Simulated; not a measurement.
# Band structure of MoSe₂

Two layers of MoSe₂, a = 3.288 Å in the plane. The bands below were computed with PBE and spin–orbit coupling (a plane-wave cutoff of 420 eV and 18 × 18 × 1 k-points). Dots are the computed points. Zero is the top of the valence band.

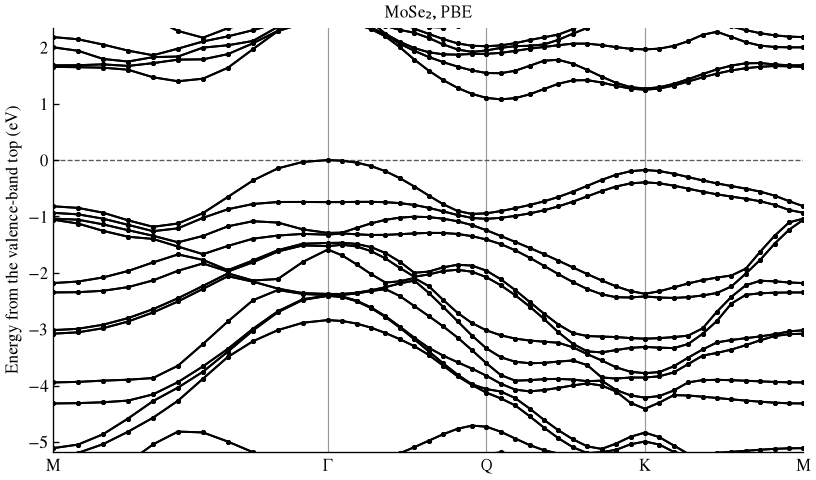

On the lines shown, the highest filled state is at Γ, the lowest empty one between Q and K (about 9 % of the way from Q). That makes an indirect gap of 1.08 eV. Vertical transitions start at 1.42 eV, at K. PBE as a rule gives too small a gap, so the measured one is probably larger.

Measured cost: 3.7 min on 4 threads of Arm Neoverse V1, shared host (SCF and bands, PBE+D3(BJ), spin-orbit, MoSe2, 6 atoms, k-mesh 18×18×1, cutoff 420 eV).
